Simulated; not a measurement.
# Lattice vibrations of Tl along high-symmetry lines

Tl, hexagonal, space group P6₃/mmc (No. 194); a = 3.571 Å and c = 5.671 Å. Frequencies computed with PBE by density-functional perturbation theory on 6 × 6 × 3 wavevectors (a plane-wave cutoff of 420 eV and 18 × 18 × 9 k-points), at the computed lattice constants. Dots mark the points of the path between which the lines are smooth curves.

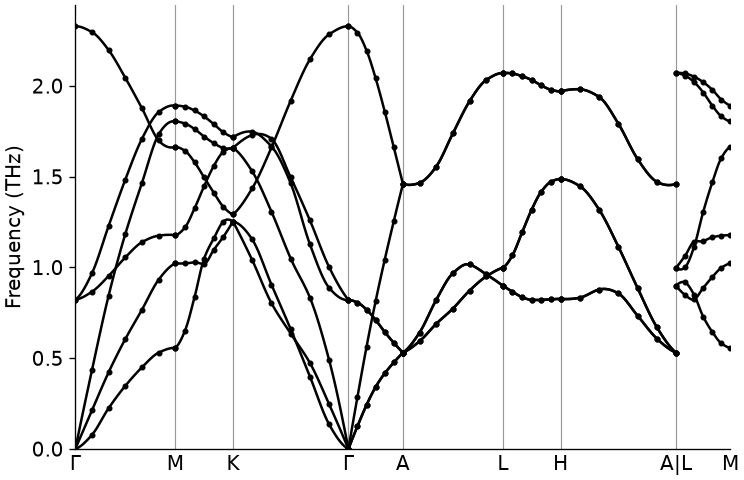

**What is the highest frequency on the path, in THz and in meV?** 2.33 THz, which is 9.6 meV.

**Which of the acoustic branches coincide along a line from Γ?** Along Γ–A, for example, the two lowest branches coincide: they are the transverse acoustic pair, which reaches 0.53 THz at A.

**How many atoms does the primitive cell hold, judging by the number of branches?** Two: there are 6 branches, three for each atom.

Cost of the run (DFPT phonons and electron-phonon coupling, PBE, Tl, 2 atoms, k-mesh 18×18×9, cutoff 420 eV, q-mesh 6×6×3, dense mesh 36×36×20): 5.3 min of wall time on 1 × NVIDIA GB200 with 16 threads of Arm Neoverse V2, shared host.
